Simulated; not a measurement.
**InNH6: a spread of methods and bases**

Aim: run InNH6 under a spread of inputs, and see what each costs and gives.

Computed with an electronic-structure code, Gaussian basis. Level: the settings change from run to run.

**1. The molecule**

An earlier PBE0-D4 in a triple-zeta def2 set relaxation fixed the geometry. In takes a core potential in def2 sets; no spin-orbit term is included.

8 atoms, charge 0, spin multiplicity 1.

Atoms are counted from 1 here; the program's logs count them from 0.

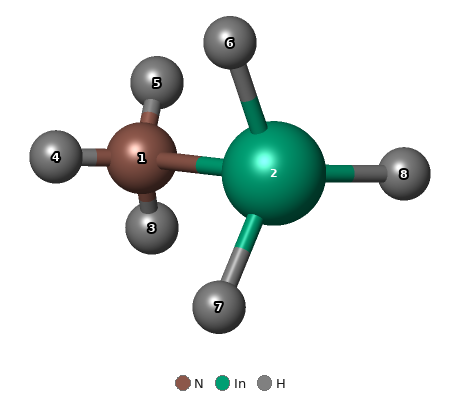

The geometry (nitrogen brown, indium teal, hydrogen grey); atoms are numbered from 1 in the order of the file.

**2. wB97X/def2-TZVPD**

Set apart from the defaults: coordinates scaled by 1.25, high accuracy, the search for lower states set to full.

in.yaml reads:

```yaml
crystal:
  periodic: [false, false, false]
  atoms:
    - {symbol: N, position_ang: [-0.663978, 0.182678, -1.236023]}
    - {symbol: In, position_ang: [0.770262, -0.222384, 1.358625]}
    - {symbol: H, position_ang: [0.087424, -0.100479, -2.215433]}
    - {symbol: H, position_ang: [-1.691240, -0.555068, -1.303041]}
    - {symbol: H, position_ang: [-1.036277, 1.386659, -1.361929]}
    - {symbol: H, position_ang: [-0.875238, 0.389170, 2.634834]}
    - {symbol: H, position_ang: [1.153318, -2.341377, 1.087536]}
    - {symbol: H, position_ang: [2.370979, 1.189550, 0.965556]}
basis:
  gaussian: {orbitals: def2-TZVPD}
hamiltonian: {xc: {name: wB97X}}
accuracy: high
scf: {lower_state_search: full}
```

Launch:

```bash
$ dft run in.yaml --threads 2 --pin off --events-out ev --progress --plain --max-ram 32768MiB --backend cpu
```

What it wrote:

```text
Functional definition: wB97X
  name "wB97X"
  cite "Chai & Head-Gordon, J. Chem. Phys. 128, 084106 (2008) doi:10.1063/1.2834918"
  cite "Becke, J. Chem. Phys. 107, 8554 (1997) doi:10.1063/1.475007"
  parameter omega = 0.3/bohr
  parameter cx = 0.157706
  parameter cx1 = 0.726479
  parameter cx2 = 1.04760
  parameter cx3 = -5.70635
  parameter cx4 = 13.2794
  parameter css1 = -4.33879
  parameter css2 = 18.2308
  parameter css3 = -31.7430
  parameter css4 = 17.2901
  parameter cos1 = 2.37031
  parameter cos2 = -11.3995
  parameter cos3 = 6.58405
  parameter cos4 = -3.78132
  # The coefficients of nought are those of the uniform gas.
  exchange = spin_sum(e_x_unif_sr(omega)*poly(b97_u_x, 1 - cx, cx1, cx2, cx3, cx4)) + cx*exact_x_sr(omega)
      + exact_x_lr(omega)
  correlation = spin_sum(e_c_pw_same_spin*poly(b97_u_same, 1, css1, css2, css3, css4))
      + integral(e_c_pw_opposite_spin*poly(b97_u_opposite, 1, cos1, cos2, cos3, cos4))
2826 factors; integrals over basis functions are off by at most 3.9e-9 eV
631 factors; integrals over basis functions are off by at most 1.6e-9 eV
mean field evaluation 1: about -6754.7454 eV, gradient 3.6e1 eV
mean field evaluation 2: about -6754.7487 eV, gradient 3.6e1 eV
mean field evaluation 4: about -6757.6127 eV, gradient 2.5e0 eV
mean field evaluation 8: about -6757.6429 eV, gradient 4.5e-2 eV
mean field evaluation 16: about -6757.6429 eV, gradient 6.3e-5 eV
mean field -6757.64294084 eV, -248.3387975810 hartree, gradient 5.6e-8 eV, S^2 0.000000; 0 other end points of the search recorded, 0 dependent functions left out
reference -6757.64293540 eV, -248.3387973812 hartree; 17, 17 occupied and 130, 130 virtual orbitals, 2826 factors
Total energy: -6757.64293540 eV, -248.3387973812 hartree
```

Run time: 30 s. Hardware: 2 threads of AMD EPYC 7R13, shared host; peak memory 0.95 GiB.

**3. B3LYP/STO-3G**

This run has atoms shaken by 0.15 Å, finite nuclei, D3(BJ) dispersion.

in.yaml reads:

```yaml
crystal:
  periodic: [false, false, false]
  atoms:
    - {symbol: N, position_ang: [-0.509348, 0.048238, -0.813528]}
    - {symbol: In, position_ang: [0.862820, -0.148876, 0.986391]}
    - {symbol: H, position_ang: [-0.051800, -0.009154, -1.821846]}
    - {symbol: H, position_ang: [-1.373887, -0.198009, -0.921454]}
    - {symbol: H, position_ang: [-0.880879, 1.251838, -1.233677]}
    - {symbol: H, position_ang: [-0.694315, 0.208789, 2.043625]}
    - {symbol: H, position_ang: [0.878333, -1.847073, 0.782754]}
    - {symbol: H, position_ang: [1.944046, 0.984653, 0.506361]}
basis:
  gaussian: {orbitals: STO-3G, nuclear_model: gaussian}
hamiltonian: {xc: {name: B3LYP}, dispersion: d3bj}
output: {forces: true}
```

Same command.

What it wrote:

```text
Functional definition: B3LYP
  name "B3LYP"
  cite "Stephens, Devlin, Chabalowski & Frisch, J. Phys. Chem. 98, 11623 (1994) doi:10.1021/j100096a001"
  cite "Becke, Phys. Rev. A 38, 3098 (1988) doi:10.1103/PhysRevA.38.3098"
  cite "Lee, Yang & Parr, Phys. Rev. B 37, 785 (1988) doi:10.1103/PhysRevB.37.785"
  cite "Vosko, Wilk & Nusair, Can. J. Phys. 58, 1200 (1980) doi:10.1139/p80-159"
  parameter a0 = 0.2
  parameter ax = 0.72
  parameter ac = 0.81
  exchange = (1 - a0 - ax)*slater_x + ax*b88_x + a0*exact_x
  correlation = (1 - ac)*vwn_rpa_c + ac*lyp_c
513 factors; integrals over basis functions are off by at most 8.3e-5 eV
mean field evaluation 1: about -156255.9615 eV, gradient 1.4e1 eV
mean field evaluation 2: about -156256.4589 eV, gradient 1.1e1 eV
mean field evaluation 4: about -156256.9204 eV, gradient 5.5e-1 eV
mean field evaluation 8: about -156256.8478 eV, gradient 6.8e-3 eV
mean field -156256.84775308 eV, -5742.3332402302 hartree, gradient 3.3e-5 eV, S^2 0.000000; 0 other end points of the search recorded, 0 dependent functions left out
the calculation of the forces begins
reference -156256.84793659 eV, -5742.3332469740 hartree; 31, 31 occupied and 7, 7 virtual orbitals, 513 factors
Total energy: -156257.05253325 eV, -5742.3407657627 hartree
Atom 0 at    -0.509348     0.048238    -0.813528 Å, force     9.728671    10.388399    -3.522164 eV/Å
Atom 1 at     0.862820    -0.148876     0.986391 Å, force    -2.142752    -0.344019     0.082101 eV/Å
Atom 2 at    -0.051800    -0.009154    -1.821846 Å, force    -0.574064    -1.493015     1.752080 eV/Å
Atom 3 at    -1.373887    -0.198009    -0.921454 Å, force   -10.599623    -4.839797    -1.029909 eV/Å
Atom 4 at    -0.880879     1.251838    -1.233677 Å, force     1.885936    -4.016923     2.913867 eV/Å
Atom 5 at    -0.694315     0.208789     2.043625 Å, force     2.487883    -0.314217    -1.262732 eV/Å
Atom 6 at     0.878333    -1.847073     0.782754 Å, force     0.313866     1.866981     0.320618 eV/Å
Atom 7 at     1.944046     0.984653     0.506361 Å, force    -1.099918    -1.247410     0.746139 eV/Å
Dipole moment:    -0.461292     0.231709    -0.971360 e Å
```

Wall time 1.2 s (2 threads of AMD EPYC 7R13, shared host).

Largest force 14.662 eV/Å, dipole 5.28 D.

**4. r2SCAN/ANO-RCC-VTZP**

This run has D3(BJ) with three-body dispersion.

in.yaml reads:

```yaml
crystal:
  periodic: [false, false, false]
  atoms:
    - {symbol: N, position_ang: [-0.531182, 0.146143, -0.988818]}
    - {symbol: In, position_ang: [0.616209, -0.177907, 1.086900]}
    - {symbol: H, position_ang: [0.069939, -0.080384, -1.772347]}
    - {symbol: H, position_ang: [-1.352992, -0.444054, -1.042433]}
    - {symbol: H, position_ang: [-0.829021, 1.109327, -1.089543]}
    - {symbol: H, position_ang: [-0.700190, 0.311336, 2.107867]}
    - {symbol: H, position_ang: [0.922654, -1.873102, 0.870029]}
    - {symbol: H, position_ang: [1.896783, 0.951640, 0.772445]}
basis:
  gaussian: {orbitals: ANO-RCC-VTZP}
hamiltonian: {xc: {name: r2SCAN}, dispersion: d3bjatm}
output: {forces: true}
```

Same command.

What it wrote:

```text
Functional definition: r2SCAN
  name "r2SCAN"
  cite "Furness, Kaplan, Ning, Perdew & Sun, J. Phys. Chem. Lett. 11, 8208 (2020) doi:10.1021/acs.jpclett.0c02405"
  cite "Furness, Kaplan, Ning, Perdew & Sun, J. Phys. Chem. Lett. 11, 9248 (2020) doi:10.1021/acs.jpclett.0c03077"
  parent r2scan
  parameter k0 = 0.174
  parameter k1 = 0.065
  parameter a1 = 4.9479
  exchange = r2scan_x(k0 = k0, k1 = k1, a1 = a1)
  correlation = r2scan_c
1217 factors; their error is unknown
mean field evaluation 1: about -161609.6711 eV, gradient 6.0e1 eV
mean field evaluation 2: about -161598.5771 eV, gradient 8.9e1 eV
mean field evaluation 4: about -161616.3955 eV, gradient 4.1e0 eV
mean field evaluation 8: about -161616.4173 eV, gradient 5.6e-2 eV
mean field evaluation 16: about -161616.3933 eV, gradient 2.0e-5 eV
mean field -161616.39329951 eV, -5939.2929062312 hartree, gradient 2.0e-5 eV, S^2 0.000000; 0 other end points of the search recorded, 0 dependent functions left out
the calculation of the forces begins
reference -161616.39332960 eV, -5939.2929073369 hartree; 31, 31 occupied and 151, 151 virtual orbitals, 1217 factors
Total energy: -161616.42302518 eV, -5939.2939986294 hartree
Relativity: scalar
Atom 0 at    -0.531182     0.146143    -0.988818 Å, force     0.017526    -0.005020     0.031704 eV/Å
Atom 1 at     0.616209    -0.177907     1.086900 Å, force     0.016950    -0.004765     0.030651 eV/Å
Atom 2 at     0.069939    -0.080384    -1.772347 Å, force    -0.025777     0.008482    -0.004965 eV/Å
Atom 3 at    -1.352992    -0.444054    -1.042433 Å, force     0.005848     0.016699    -0.021224 eV/Å
Atom 4 at    -0.829021     1.109327    -1.089543 Å, force    -0.005734    -0.017895    -0.020228 eV/Å
Atom 5 at    -0.700190     0.311336     2.107867 Å, force     0.014765    -0.005688    -0.016088 eV/Å
Atom 6 at     0.922654    -1.873102     0.870029 Å, force    -0.005628     0.021925    -0.000571 eV/Å
Atom 7 at     1.896783     0.951640     0.772445 Å, force    -0.017949    -0.013739     0.000722 eV/Å
Dipole moment:    -0.473432     0.133701    -0.856463 e Å
```

It took 13 s on 2 threads of AMD EPYC 7R13, shared host.

Largest force 0.037 eV/Å, dipole 4.74 D.

**5. r2SCAN/def2-mTZVPP**

Set apart from the defaults: D4 dispersion, high accuracy.

in.yaml: that of step 4 with these lines changed.

```diff
@@ -12,4 +12,4 @@
 basis:
-  gaussian: {orbitals: ANO-RCC-VTZP}
-hamiltonian: {xc: {name: r2SCAN}, dispersion: d3bjatm}
-output: {forces: true}
+  gaussian: {orbitals: def2-mTZVPP}
+hamiltonian: {xc: {name: r2SCAN}, dispersion: d4}
+accuracy: high
```

Same command.

What it wrote:

```text
Functional definition: r2SCAN
  name "r2SCAN"
  cite "Furness, Kaplan, Ning, Perdew & Sun, J. Phys. Chem. Lett. 11, 8208 (2020) doi:10.1021/acs.jpclett.0c02405"
  cite "Furness, Kaplan, Ning, Perdew & Sun, J. Phys. Chem. Lett. 11, 9248 (2020) doi:10.1021/acs.jpclett.0c03077"
  parent r2scan
  parameter k0 = 0.174
  parameter k1 = 0.065
  parameter a1 = 4.9479
  exchange = r2scan_x(k0 = k0, k1 = k1, a1 = a1)
  correlation = r2scan_c
2026 factors; integrals over basis functions are off by at most 3.6e-9 eV
mean field evaluation 1: about -6757.4388 eV, gradient 5.4e1 eV
mean field evaluation 2: about -6749.0132 eV, gradient 7.9e1 eV
mean field evaluation 4: about -6762.8532 eV, gradient 1.1e0 eV
mean field evaluation 8: about -6762.8572 eV, gradient 2.3e-2 eV
mean field evaluation 16: about -6762.8572 eV, gradient 1.1e-6 eV
mean field -6762.85723039 eV, -248.5304191875 hartree, gradient 9.2e-8 eV, S^2 0.000000; 0 other end points of the search recorded, 0 dependent functions left out
reference -6762.85723192 eV, -248.5304192437 hartree; 17, 17 occupied and 73, 73 virtual orbitals, 2026 factors
Total energy: -6762.88182693 eV, -248.5313230939 hartree
```

Run time: 13 s. Hardware: 2 threads of AMD EPYC 7R13, shared host.

**6. BCCD(T)/def2-TZVP**

Set apart from the defaults: relativity set to none, 1 DIIS vectors.

in.yaml: that of step 5 with these lines changed.

```diff
@@ -12,4 +12,4 @@
 basis:
-  gaussian: {orbitals: def2-mTZVPP}
-hamiltonian: {xc: {name: r2SCAN}, dispersion: d4}
-accuracy: high
+  gaussian: {orbitals: def2-TZVP}
+hamiltonian: {xc: {name: HF}, pseudopotentials: {relativity: none}}
+correlation: {method: bccd_t, diis_vectors: 1}
```

The command is unchanged.

What it wrote:

```text
Functional definition: HF
  name "HF"
  cite "Fock, Z. Phys. 61, 126 (1930) doi:10.1007/BF01340294"
  parent pbe
  exchange = exact_x
  correlation = 0
982 factors; integrals over basis functions are off by at most 1.2e-3 eV
mean field evaluation 1: about -6723.6736 eV, gradient 2.8e1 eV
mean field evaluation 2: about -6723.7031 eV, gradient 2.8e1 eV
mean field evaluation 4: about -6725.4823 eV, gradient 2.5e0 eV
mean field evaluation 8: about -6725.5053 eV, gradient 1.0e-1 eV
mean field evaluation 16: about -6725.0879 eV, gradient 1.4e1 eV
mean field -6725.50534474 eV, -247.1577627080 hartree, gradient 7.2e-7 eV, S^2 0.000000; 0 other end points of the search recorded, 0 dependent functions left out
5 core orbitals not correlated: weight in the atoms' cores, before any rotation towards them, 1.000 or more for the frozen orbitals, at most 0.000 for the correlated occupied ones
reference -6725.50534474 eV, -247.1577627080 hartree; 12, 12 occupied and 100, 100 virtual orbitals, 982 factors
second order -14.31515052 eV of doubles, -0.00000000 eV of singles
cycle   1  -14.56616822 eV  change   -2.5e-1 eV  update   8.8e-2
cycle   2  -14.94343857 eV  change   -3.8e-1 eV  update   2.6e-2
cycle   3  -14.94631544 eV  change   -2.9e-3 eV  update   1.2e-2
cycle   4  -14.97683770 eV  change   -3.1e-2 eV  update   4.4e-3
cycle   5  -14.97413025 eV  change    2.7e-3 eV  update   2.1e-3
cycle   6  -14.97791718 eV  change   -3.8e-3 eV  update   9.5e-4
cycle   7  -14.97752287 eV  change    3.9e-4 eV  update   4.8e-4
cycle   8  -14.97819753 eV  change   -6.7e-4 eV  update   2.1e-4
cycle   9  -14.97809026 eV  change    1.1e-4 eV  update   1.1e-4
cycle  10  -14.97820813 eV  change   -1.2e-4 eV  update   5.1e-5
cycle  11  -14.97818989 eV  change    1.8e-5 eV  update   2.6e-5
cycle  12  -14.97821549 eV  change   -2.6e-5 eV  update   1.2e-5
cycle  13  -14.97821072 eV  change    4.8e-6 eV  update   6.4e-6
perturbative correction -0.44767713 eV, -0.0164518310 hartree
Total energy: -6740.93123259 eV, -247.7246536305 hartree
```

Wall time 15 s (2 threads of AMD EPYC 7R13, shared host); peak memory 0.77 GiB.

[end of part 1 of 2]
